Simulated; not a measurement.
# KAsF6 (R-3): H_i (bond centre, by F), q = 0

Wanted: the geometry of H_i (bond centre, by F) at charge 0 in KAsF6 (R-3), and the states that it brings. We take a cell of 64 host atoms with 1 H put in.

Calculated with an electronic-structure code; plane-wave PAW DFT, PBEsol and LDA; relaxation and single points of a defect supercell.

## 1. Set-up

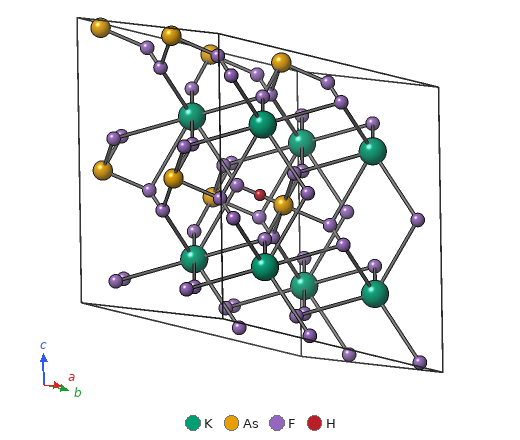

The starting structure, seen slightly off an axis (potassium teal, arsenic orange, fluorine purple, hydrogen red).

The cell holds 65 atoms: 8 K, 8 As, 48 F and 1 H. Cell: a = 9.871 Å, b = 9.871 Å, c = 9.871 Å, α = 98.2°, β = 98.2°, γ = 98.2°. It derives from KAsF6 (space group R-3). Nearest the centre at fractional (0.442, 0.431, 0.520): H65 at 0.00 Å, F14 at 0.86 Å, As58 at 0.89 Å, F23 at 1.94 Å, F32 at 1.96 Å, F37 at 1.96 Å, F43 at 1.99 Å, F52 at 2.64 Å.

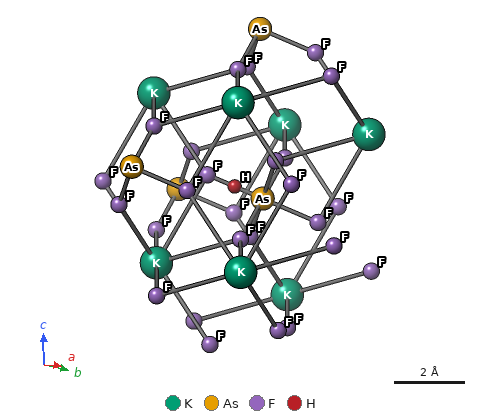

The atoms within 5 Å of the centre.

The host's dielectric constants go in as inputs: (1.98, 1.98, 2.03) for the electrons alone, (8.00, 8.00, 5.61) with the ions, from a response run on this crystal (DFPT, PBEsol) at that run's own cell.

The cell's shortest repeat is 9.9 Å.

Spin is on, and the cell's moment is fixed at 1 μB.

## 2. Relaxation, PBEsol

Each atom starts 0.05 Å or so off its site in a random direction. Forces are taken at one point at (¼, ¼, ¼). The electron count is odd, so at least one spin is unpaired; this run locks the moment at 1 μB.

File q0_M1.relax/input.yaml:

```yaml
crystal:
  lattice:
    - [7.45954646, 4.30677116, 4.82164647]
    - [-7.45954646, 4.30677116, 4.82164647]
    - [0.0, -8.61354232, 4.82164647]
  atoms:
    - { symbol: K, position: [0.25, 0.25, 0.25] }
    - { symbol: As, position: [0.0, 0.0, 0.0] }
    - { symbol: F, position: [0.13879414, 0.46220658, 0.11197573] }
    - { symbol: F, position: [0.11197573, 0.13879414, 0.46220658] }
    - { symbol: F, position: [0.03779342, 0.38802427, 0.36120586] }
    - { symbol: F, position: [0.38802427, 0.36120586, 0.03779342] }
    - { symbol: F, position: [0.36120586, 0.03779342, 0.38802427] }
    - { symbol: F, position: [0.46220658, 0.11197573, 0.13879414] }
    - { symbol: K, position: [0.25, 0.25, 0.75] }
    - { symbol: As, position: [0.0, 0.0, 0.5] }
    - { symbol: F, position: [0.13879414, 0.46220658, 0.61197573] }
    - { symbol: F, position: [0.11197573, 0.13879414, 0.96220658] }
    - { symbol: F, position: [0.03779342, 0.38802427, 0.86120586] }
    - { symbol: F, position: [0.38802427, 0.36120586, 0.53779342] }
    - { symbol: F, position: [0.36120586, 0.03779342, 0.88802427] }
    - { symbol: F, position: [0.46220658, 0.11197573, 0.63879414] }
    - { symbol: K, position: [0.25, 0.75, 0.25] }
    - { symbol: As, position: [0.0, 0.5, 0.0] }
    - { symbol: F, position: [0.13879414, 0.96220658, 0.11197573] }
    - { symbol: F, position: [0.11197573, 0.63879414, 0.46220658] }
    - { symbol: F, position: [0.03779342, 0.88802427, 0.36120586] }
    - { symbol: F, position: [0.38802427, 0.86120586, 0.03779342] }
    - { symbol: F, position: [0.36120586, 0.53779342, 0.38802427] }
    - { symbol: F, position: [0.46220658, 0.61197573, 0.13879414] }
    - { symbol: K, position: [0.25, 0.75, 0.75] }
    - { symbol: As, position: [0.0, 0.5, 0.5] }
    - { symbol: F, position: [0.13879414, 0.96220658, 0.61197573] }
    - { symbol: F, position: [0.11197573, 0.63879414, 0.96220658] }
    - { symbol: F, position: [0.03779342, 0.88802427, 0.86120586] }
    - { symbol: F, position: [0.38802427, 0.86120586, 0.53779342] }
    - { symbol: F, position: [0.36120586, 0.53779342, 0.88802427] }
    - { symbol: F, position: [0.46220658, 0.61197573, 0.63879414] }
    - { symbol: K, position: [0.75, 0.25, 0.25] }
    - { symbol: As, position: [0.5, 0.0, 0.0] }
    - { symbol: F, position: [0.63879414, 0.46220658, 0.11197573] }
    - { symbol: F, position: [0.61197573, 0.13879414, 0.46220658] }
    - { symbol: F, position: [0.53779342, 0.38802427, 0.36120586] }
    - { symbol: F, position: [0.88802427, 0.36120586, 0.03779342] }
    - { symbol: F, position: [0.86120586, 0.03779342, 0.38802427] }
    - { symbol: F, position: [0.96220658, 0.11197573, 0.13879414] }
    - { symbol: K, position: [0.75, 0.25, 0.75] }
    - { symbol: As, position: [0.5, 0.0, 0.5] }
    - { symbol: F, position: [0.63879414, 0.46220658, 0.61197573] }
    - { symbol: F, position: [0.61197573, 0.13879414, 0.96220658] }
    - { symbol: F, position: [0.53779342, 0.38802427, 0.86120586] }
    - { symbol: F, position: [0.88802427, 0.36120586, 0.53779342] }
    - { symbol: F, position: [0.86120586, 0.03779342, 0.88802427] }
    - { symbol: F, position: [0.96220658, 0.11197573, 0.63879414] }
    - { symbol: K, position: [0.75, 0.75, 0.25] }
    - { symbol: As, position: [0.5, 0.5, 0.0] }
    - { symbol: F, position: [0.63879414, 0.96220658, 0.11197573] }
    - { symbol: F, position: [0.61197573, 0.63879414, 0.46220658] }
    - { symbol: F, position: [0.53779342, 0.88802427, 0.36120586] }
    - { symbol: F, position: [0.88802427, 0.86120586, 0.03779342] }
    - { symbol: F, position: [0.86120586, 0.53779342, 0.38802427] }
    - { symbol: F, position: [0.96220658, 0.61197573, 0.13879414] }
    - { symbol: K, position: [0.75, 0.75, 0.75] }
    - { symbol: As, position: [0.5, 0.5, 0.5] }
    - { symbol: F, position: [0.63879414, 0.96220658, 0.61197573] }
    - { symbol: F, position: [0.61197573, 0.63879414, 0.96220658] }
    - { symbol: F, position: [0.53779342, 0.88802427, 0.86120586] }
    - { symbol: F, position: [0.88802427, 0.86120586, 0.53779342] }
    - { symbol: F, position: [0.86120586, 0.53779342, 0.88802427] }
    - { symbol: F, position: [0.96220658, 0.61197573, 0.63879414] }
    - { symbol: H, position: [0.442025, 0.430776, 0.519555] }
  host:
    repeats: [2, 2, 2]
    atoms:
      - { symbol: K, position: [0.5, 0.5, 0.5] }
      - { symbol: As, position: [0.0, 0.0, 0.0] }
      # ... 6 more atoms of the perfect host
basis:
  ecutwfc: 420
  xc_grid: 2
hamiltonian:
  xc: pbesol
kpoints:
  mp_grid: { grid: [1, 1, 1], shift: [0.25, 0.25, 0.25] }
magnetization:
  spin_polarized: true
  initial_magnetization: 1
  spin_locking: { lock_magnetization: hard }
scf:
  occupations: { method: fixed }
  max_iter: 100
output:
  forces: true
  charged_corrections:
    epsilon: [1.98, 1.98, 2.03]
    static_epsilon: [8.0, 8.0, 5.61]
    defect_position: [0.442025, 0.430776, 0.519555]
relax:
  f_tol: 0.02
  max_steps: 80
  random_displacement: { amplitude: 0.05, seed: 1427 }
checkpoint:
  write: "../q0_M1.relax.run"
  compress: false
  write_wavefunctions: true
  write_every: 100000
```

Started as:

```
$ dft run input.yaml --threads 4 --pin off --max-ram 7536MiB --backend cpu --events-out ev --progress --plain --runs-dir out
```

Numbers of over 12 decimals in the logs are rounded to 6 here.

What it wrote:

```text
[... repeated set-up lines and file paths are left out, and long positions are rounded to six places ...]
Engine: dft, aarch64-unknown-linux-gnu
Pseudopotentials: kind: paw
Pseudopotential: K, paw, valence charge 9, recommended cutoff 420 eV (normal), K.paw
Pseudopotential: As, paw, valence charge 15, recommended cutoff 420 eV (normal), As.paw
Pseudopotential: F, paw, valence charge 7, recommended cutoff 420 eV (normal), F.paw
Pseudopotential: H, paw, valence charge 1, recommended cutoff 420 eV (normal), H.paw
Functional definition: PBEsol
  exchange = pbesol_x
  correlation = pbesol_c
Crystal: 65 atoms, lattice volume = 929.417 Å³
Basis set: ecut = 420 eV, 18215 PW (Γ), exchange–correlation on 144×144×144 points (8 copies of the dense FFT grid, shifted against one another)
Bands: 330, of which v1, the nominal top of the filled ones, is band 265 counted from 1 (264 counted from 0)
Symmetry: 1 space group operations
k-points: 1
Non-local potential: K, projectors of the file, l = 0: 3, l = 1: 2, l = 2: 2
Non-local potential: As, projectors of the file, l = 0: 2, l = 1: 2, l = 2: 3, l = 3: 1
Non-local potential: F, projectors of the file, l = 0: 2, l = 1: 2, l = 2: 1
Non-local potential: H, projectors of the file, l = 0: 2, l = 1: 1
PAW form: soft (Blöchl's): semilocal exchange-correlation on the pseudo side does not see the compensation charge
PAW frozen core: K, regenerated for the run's functional, and the local potential with it (the file was generated under x = pbe(κ = 0.804, μ = 0.219515), c = pbe(β = 0.066725))
PAW frozen core: As, regenerated for the run's functional, and the local potential with it (the file was generated under x = pbe(κ = 0.804, μ = 0.219515), c = pbe(β = 0.066725))
PAW frozen core: F, regenerated for the run's functional, and the local potential with it (the file was generated under x = pbe(κ = 0.804, μ = 0.219515), c = pbe(β = 0.066725))
PAW one-centre angular grid: K, 110 points (default); XC on 64 Gauss nodes
PAW one-centre angular grid: As, 590 points (default); XC on 64 Gauss nodes
PAW one-centre angular grid: F, 110 points (default); XC on 64 Gauss nodes
PAW one-centre angular grid: H, 110 points (default); XC on 64 Gauss nodes
Initial density: superposition of atomic densities (chi_scale 0.1, normalization cell, long waves kept (reshape's long-wave potential 0.06 eV rms))
Starting moments: Σ|m| = 1 μB on 65 of 65 sites
Initial wavefunctions: pseudopotential atomic-orbital guess
Functional: x = pbesol(κ = 0.804, μ = 0.123457), c = pbesol(β = 0.046)
SCF iter   1: F=—  HF=-89103.846079 eV  |F-HF|=—  |Δ(HF+E_count)|=         —  Δρ=4.89e-2 (↑4.83e-2 ↓4.89e-2)  dr2=6.50e1  dr2_m=3.88e-1  M=1.000 μB ∫|m|=1.096 μB  β_m=0.30  ethr=3.10e-3  ⟨swp⟩=4.0  Hψ=2148  notcnv=0  defer=118
preconditioner: auto → Resta (q_TF=auto, 2.484 Å⁻¹)  ε∞=3.4  [insulator: Δε(μ)=1.728 eV  Ē_g=16.315 eV  n_scr=230 (ndim 8)  ℏωp=25.3 eV  f_vac=0.114  ε∞_Penn≈3.4]
spin=Collinear: Resta preconditioning applied to the charge; magnetization (m = ρ↑ − ρ↓) channel mixes plain (no charge-response kernel on spin).
SCF iter   2: F=—  HF=-89087.241701 eV  |F-HF|=—  |Δ(HF+E_count)|=    1.66e1  Δρ=2.96e-2 (↑2.91e-2 ↓2.96e-2)  dr2=2.70e1  dr2_m=1.98e-1  M=1.000 μB ∫|m|=1.086 μB  β_m=0.52  ethr=3.10e-3  ⟨swp⟩=3.0  Hψ=1255  notcnv=0  defer=124
SCF iter   3: F=—  HF=-89074.858439 eV  |F-HF|=—  |Δ(HF+E_count)|=    1.24e1  Δρ=8.49e-3 (↑8.32e-3 ↓8.49e-3)  dr2=3.46e0  dr2_m=1.06e-2  M=1.000 μB ∫|m|=1.077 μB  β_m=0.60  ethr=3.10e-3  ⟨swp⟩=2.5  Hψ=1095  notcnv=0  defer=119
SCF iter   4: F=—  HF=-89073.259824 eV  |F-HF|=—  |Δ(HF+E_count)|=    1.60e0  Δρ=3.01e-3 (↑3.01e-3 ↓2.98e-3)  dr2=4.43e-1  dr2_m=3.47e-4  M=1.000 μB ∫|m|=1.079 μB  β_m=0.80  ethr=6.54e-4  ⟨swp⟩=2.5  Hψ=1162  notcnv=0  defer=125
SCF iter   5: F=—  HF=-89073.176661 eV  |F-HF|=—  |Δ(HF+E_count)|=   8.32e-2  Δρ=1.43e-3 (↑1.43e-3 ↓1.41e-3)  dr2=5.14e-2  dr2_m=1.89e-4  M=1.000 μB ∫|m|=1.080 μB  β_m=0.75  ethr=8.37e-5  ⟨swp⟩=3.0  Hψ=1112  notcnv=0  defer=127
SCF iter   6: F=—  HF=-89073.171553 eV  |F-HF|=—  |Δ(HF+E_count)|=   5.11e-3  Δρ=5.91e-4 (↑5.82e-4 ↓5.91e-4)  dr2=8.67e-3  dr2_m=7.43e-6  M=1.000 μB ∫|m|=1.080 μB  β_m=0.77  ethr=9.71e-6  ⟨swp⟩=3.0  Hψ=1164  notcnv=0  defer=127
SCF iter   7: F=—  HF=-89073.174500 eV  |F-HF|=—  |Δ(HF+E_count)|=   2.95e-3  Δρ=1.94e-4 (↑1.94e-4 ↓1.91e-4)  dr2=9.72e-4  dr2_m=2.80e-6  M=1.000 μB ∫|m|=1.080 μB  β_m=0.68  ethr=1.64e-6  ⟨swp⟩=2.0  Hψ=1055  notcnv=0  defer=127
SCF iter   8: F=—  HF=-89073.174695 eV  |F-HF|=—  |Δ(HF+E_count)|=   1.96e-4  Δρ=5.19e-5 (↑5.17e-5 ↓5.19e-5)  dr2=8.55e-5  dr2_m=3.03e-7  M=1.000 μB ∫|m|=1.080 μB  β_m=0.77  ethr=1.84e-7  ⟨swp⟩=2.0  Hψ=1075  notcnv=0  defer=127
SCF iter   9: F=—  HF=-89073.174828 eV  |F-HF|=—  |Δ(HF+E_count)|=   1.33e-4  Δρ=2.55e-5 (↑2.55e-5 ↓2.55e-5)  dr2=1.65e-5  dr2_m=5.25e-8  M=1.000 μB ∫|m|=1.080 μB  β_m=0.74  ethr=1.62e-8  ⟨swp⟩=2.0  Hψ=993  notcnv=0  defer=127
SCF iter  10: F=-89073.174839 eV  HF=-89073.174839 eV  |F-HF|=1.54e-7  |Δ(HF+E_count)|=   1.07e-5  Δρ=1.21e-5 (↑1.21e-5 ↓1.21e-5)  dr2=3.55e-6  dr2_m=1.54e-9  M=1.000 μB ∫|m|=1.080 μB  ethr=1.89e-9  ⟨swp⟩=4.0  Hψ=1952  notcnv=0
SCF 1 converged in 10 iterations: F = -89073.174839 eV  dr2 = 3.55e-6
  greatest PAW one-centre occupation: 1.000 electrons in one spin orbital (limit 2), on the As atom at site 57 (counted from 0), in its partial waves of l = 2
relax step   1: F+E_penalty+E_count = -89073.17483912 eV  Δ(F+E_penalty+E_count) = +0.000e0 eV  max|allowed force component| = 4.639e1 eV/Å  Δτ_max = 0.0000 Å  (10 SCF iters, dr2 threshold 1.00e-5 eV, accepted)
[... the SCF cycles and remarks between the steps are left out from here to the last step ...]
relax step   2: F+E_penalty+E_count = -89084.15214135 eV  Δ(F+E_penalty+E_count) = -1.098e1 eV  max|allowed force component| = 1.887e1 eV/Å  Δτ_max = 0.1968 Å  (6 SCF iters, dr2 threshold 1.00e-4 eV, accepted)
relax step   3: F+E_penalty+E_count = -89088.61115754 eV  Δ(F+E_penalty+E_count) = -4.459e0 eV  max|allowed force component| = 6.277e0 eV/Å  Δτ_max = 0.1938 Å  (6 SCF iters, dr2 threshold 1.00e-4 eV, accepted)
relax step   4: F+E_penalty+E_count = -89090.18064171 eV  Δ(F+E_penalty+E_count) = -1.569e0 eV  max|allowed force component| = 2.589e0 eV/Å  Δτ_max = 0.1993 Å  (6 SCF iters, dr2 threshold 1.00e-4 eV, accepted)
relax step   5: F+E_penalty+E_count = -89090.74611649 eV  Δ(F+E_penalty+E_count) = -5.655e-1 eV  max|allowed force component| = 1.902e0 eV/Å  Δτ_max = 0.1984 Å  (6 SCF iters, dr2 threshold 1.00e-4 eV, accepted)
[...]
relax step  14: F+E_penalty+E_count = -89091.39331783 eV  Δ(F+E_penalty+E_count) = -6.683e-2 eV  max|allowed force component| = 4.169e-1 eV/Å  Δτ_max = 0.1951 Å  (6 SCF iters, dr2 threshold 1.00e-4 eV, accepted)
relax step  15: F+E_penalty+E_count = -89091.42123931 eV  Δ(F+E_penalty+E_count) = -2.792e-2 eV  max|allowed force component| = 2.073e-1 eV/Å  Δτ_max = 0.1925 Å  (6 SCF iters, dr2 threshold 3.56e-5 eV, accepted)
relax step  16: F+E_penalty+E_count = -89091.45736162 eV  Δ(F+E_penalty+E_count) = -3.612e-2 eV  max|allowed force component| = 1.467e-1 eV/Å  Δτ_max = 0.1946 Å  (7 SCF iters, dr2 threshold 8.79e-6 eV, accepted)
relax step  17: F+E_penalty+E_count = -89091.46823650 eV  Δ(F+E_penalty+E_count) = -1.087e-2 eV  max|allowed force component| = 2.254e-1 eV/Å  Δτ_max = 0.0925 Å  (7 SCF iters, dr2 threshold 5.32e-6 eV, accepted)
relax step  18: F+E_penalty+E_count = -89091.47164422 eV  Δ(F+E_penalty+E_count) = -3.408e-3 eV  max|allowed force component| = 3.079e-1 eV/Å  Δτ_max = 0.0589 Å  (5 SCF iters, dr2 threshold 2.54e-5 eV, accepted)
relax step  19: F+E_penalty+E_count = -89091.47543021 eV  Δ(F+E_penalty+E_count) = -3.786e-3 eV  max|allowed force component| = 8.380e-2 eV/Å  Δτ_max = 0.0258 Å  (4 SCF iters, dr2 threshold 9.48e-5 eV, accepted)
relax step  20: F+E_penalty+E_count = -89091.44736250 eV  Δ(F+E_penalty+E_count) = +2.807e-2 eV  max|allowed force component| = 4.176e-1 eV/Å  Δτ_max = 0.0434 Å  (8 SCF iters, dr2 threshold 5.20e-7 eV, rejected (line search))
relax step  21: F+E_penalty+E_count = -89091.47683800 eV  Δ(F+E_penalty+E_count) = -1.408e-3 eV  max|allowed force component| = 2.279e-2 eV/Å  Δτ_max = 0.0211 Å  (9 SCF iters, accepted)
relax step  22: F+E_penalty+E_count = -89091.47721675 eV  Δ(F+E_penalty+E_count) = -3.787e-4 eV  max|allowed force component| = 3.532e-2 eV/Å  Δτ_max = 0.0206 Å  (7 SCF iters, accepted)
SCF iter   1: F=—  HF=-89091.477411 eV  |F-HF|=—  |Δ(HF+E_count)|=         —  Δρ=5.80e-4 (↑5.52e-4 ↓5.80e-4)  dr2=3.10e-3  dr2_m=5.95e-5  M=1.000 μB ∫|m|=1.091 μB  β_m=0.30  ethr=4.25e-6  ⟨swp⟩=5.0  Hψ=1351  notcnv=0  defer=127
SCF iter   2: F=—  HF=-89091.476918 eV  |F-HF|=—  |Δ(HF+E_count)|=   4.93e-4  Δρ=3.94e-4 (↑3.74e-4 ↓3.94e-4)  dr2=1.32e-3  dr2_m=3.04e-5  M=1.000 μB ∫|m|=1.091 μB  β_m=0.57  ethr=5.87e-7  ⟨swp⟩=2.0  Hψ=790  notcnv=0  defer=116
SCF iter   3: F=—  HF=-89091.476686 eV  |F-HF|=—  |Δ(HF+E_count)|=   2.32e-4  Δρ=5.48e-5 (↑5.23e-5 ↓5.48e-5)  dr2=3.29e-5  dr2_m=7.40e-7  M=1.000 μB ∫|m|=1.091 μB  β_m=0.59  ethr=2.49e-7  ⟨swp⟩=2.0  Hψ=1074  notcnv=0  defer=116
SCF iter   4: F=—  HF=-89091.477377 eV  |F-HF|=—  |Δ(HF+E_count)|=   6.91e-4  Δρ=1.88e-5 (↑1.82e-5 ↓1.88e-5)  dr2=6.28e-6  dr2_m=7.08e-8  M=1.000 μB ∫|m|=1.091 μB  β_m=0.67  ethr=6.22e-9  ⟨swp⟩=2.0  Hψ=1073  notcnv=0  defer=116
SCF iter   5: F=—  HF=-89091.477379 eV  |F-HF|=—  |Δ(HF+E_count)|=   1.31e-6  Δρ=7.66e-6 (↑7.63e-6 ↓7.66e-6)  dr2=1.60e-6  dr2_m=1.83e-9  M=1.000 μB ∫|m|=1.091 μB  β_m=0.65  ethr=1.19e-9  ⟨swp⟩=3.0  Hψ=981  notcnv=0  defer=116
SCF iter   6: F=—  HF=-89091.477378 eV  |F-HF|=—  |Δ(HF+E_count)|=   1.16e-7  Δρ=2.71e-6 (↑2.53e-6 ↓2.71e-6)  dr2=1.81e-7  dr2_m=7.53e-10  M=1.000 μB ∫|m|=1.091 μB  β_m=0.71  ethr=3.02e-10  ⟨swp⟩=2.0  Hψ=960  notcnv=0  defer=116
SCF iter   7: F=-89091.477378 eV  HF=-89091.477379 eV  |F-HF|=2.71e-8  |Δ(HF+E_count)|=   3.03e-8  Δρ=1.63e-6 (↑1.55e-6 ↓1.63e-6)  dr2=6.62e-8  dr2_m=1.80e-10  M=1.000 μB ∫|m|=1.091 μB  ethr=1.89e-11  ⟨swp⟩=4.0  Hψ=1996  notcnv=0
SCF 23 converged in 7 iterations: F = -89091.477378 eV  dr2 = 6.62e-8
relax step  23: F+E_penalty+E_count = -89091.47737848 eV  Δ(F+E_penalty+E_count) = -1.617e-4 eV  max|allowed force component| = 1.700e-2 eV/Å  Δτ_max = 0.0079 Å  (7 SCF iters, accepted)
NSCF: frozen V_eff on 1 k-points
the band table was solved once a step of the walk had ended and its energy, with any forces and stress, was formed, with the checks that follow a solve (2740 applications of the Hamiltonian). They found nothing against the state; [...]
SCF converged after 7 iterations
Stability checked in part: among states of this total moment the steps that led to this state did not find it unstable. No probe was made; neither looks for a lower state of another moment (fixed_total_moment; see scf.lower_state_search)
Magnetization: 1.0000 μB (265.0000 up, 264.0000 down)
Absolute magnetization: 1.0624 μB (∫|ρ↑−ρ↓|, with the PAW one-centre terms)
Spin contamination: 0.0012 ħ² per cell (⟨S²⟩ above its minimum at these occupations)
Per-site moments (μB) at R_I (Å): [(4.895251976121779e-5, 1.160582), (9.475818886300482e-6, 0.720555), (0.000250389, 0.722407), [... 62 left out ...]
Free energy (F): -89091.477378 eV
Harris-Foulkes:  -89091.477379 eV  (|F-HF|=2.71e-8)
Internal energy: -89091.477378 eV  (E = F + TS)
E sigma→0 (E₀):  -89091.477378 eV
Fermi energy:    3.760299 (↑ 3.760299, ↓ 0.785828) eV
--- Per-component energies (eV) ---
  E_band       = -5963.066324
  E_kinetic    = 12758.626044
  E_local      = -58618.750806  (includes V_loc(G=0)·N_el)
  E_nonlocal   = -1631.137070
  E_hartree    = 24990.003027
  E_xc         = -5451.820921
  E_vxc        = -6788.226197  (∫ρ·V_xc dr)
  E_paw        = -29805.889993  (= ΣΔE_a)
  E_vpaw       = -1663.682674  (= ΣTr[D̂ρ^β])
  E_aug_tail   = 0.096412  (compensation charges beyond the density's cutoff)
  E_ewald      = -31343.235829
  E_core_change = 10.631757  (= ΣΔE_core)
  E_smearing   = -0.000000  (= −TS)
  E_closure    = 0.000000  (closes the sum)
  Σ components = -89091.477378   (vs F -89091.477378, Δ=0.00e0)
--- Forces (eV/Å), atoms counted from 1 ---
  atom   1  K      0.00133256    -0.00125800     0.00050525
  atom   2  As    -0.00057639     0.00174517    -0.00421013
  [... 8 atoms left out ...]
  atom  11  F      0.00225403    -0.00174373     0.00064865
  [... 2 atoms left out ...]
  atom  14  F      0.00082110    -0.00307998     0.00400607
  [... 8 atoms left out ...]
  atom  23  F      0.00097061     0.00101761     0.00041875
  [... 8 atoms left out ...]
  atom  32  F      0.00442456     0.00252470    -0.00363390
  [... 4 atoms left out ...]
  atom  37  F     -0.00258484     0.00157212     0.00170332
  [... 5 atoms left out ...]
  atom  43  F     -0.00678698     0.00328016    -0.00568253
  [... 8 atoms left out ...]
  atom  52  F      0.00110986    -0.00202336    -0.00128423
  [... 5 atoms left out ...]
  atom  58  As     0.00352607    -0.00438838     0.00811193
  [... 6 atoms left out ...]
  atom  65  H      0.00162885     0.00437873     0.00236965
  max |Σ_I F_I| component: 4.26e-5 eV/Å
--- Band table (eV) ---
  k-point 0 ↑: bands = ["-34.8847", "-34.8686", "-34.7325", "-34.7307", [... 322 left out ...] "13.4490", "13.4670", "13.4787", "13.4967"]
  k-point 0 ↓: bands = ["-34.8846", "-34.8685", "-34.7325", "-34.7306", [... 322 left out ...] "13.4524", "13.4781", "13.4863", "13.5046"]
--- Relaxed structure (23 steps of the walk, 22 accepted, 0 SCFs on fresh bases) ---
  F+E_penalty+E_count = -89091.47737848 eV   max|allowed force component| = 1.700e-2 eV/Å
  atoms:
    - { symbol: K, position: [0.251928, 0.256964, 0.250683] }
    - { symbol: As, position: [-0.003917, 0.000330, 0.005844] }
    [... 8 atoms left out ...]
    - { symbol: F, position: [0.144776, 0.461488, 0.604127] }
    [... 2 atoms left out ...]
    - { symbol: F, position: [0.389581, 0.349005, 0.628877] }
    [... 8 atoms left out ...]
    - { symbol: F, position: [0.349264, 0.537741, 0.377829] }
    [... 8 atoms left out ...]
    - { symbol: F, position: [0.482862, 0.644282, 0.632367] }
    [... 4 atoms left out ...]
    - { symbol: F, position: [0.531123, 0.376794, 0.348067] }
    [... 5 atoms left out ...]
    - { symbol: F, position: [0.661287, 0.481332, 0.604034] }
    [... 8 atoms left out ...]
    - { symbol: F, position: [0.612335, 0.642869, 0.426597] }
    [... 5 atoms left out ...]
    - { symbol: As, position: [0.508943, 0.514047, 0.488125] }
    [... 6 atoms left out ...]
    - { symbol: H, position: [0.460102, 0.377935, 0.711644] }
```

Wall time 17 min (4 threads of Arm Neoverse N1, shared host); peak memory 3.4 GiB; 68 min of CPU time.

[end of part 1 of 2]

[Logs are printed without paths, hosts, clocks, repeated set-up lines and the standing remarks that a program may print on its own settings, such as how far it seeks lower states.]

[Hosts, paths, dates, database ids (printed as entryN), source tags and the programs' standing remarks are cut or masked in the printed files.]

[A defect's name tells the site on which it was built; relaxed atoms can leave that site.]

[For some hosts the program warned that the k-mesh of the response run may be too coarse for force constants and the static dielectric constant; such warnings are not shown here.]
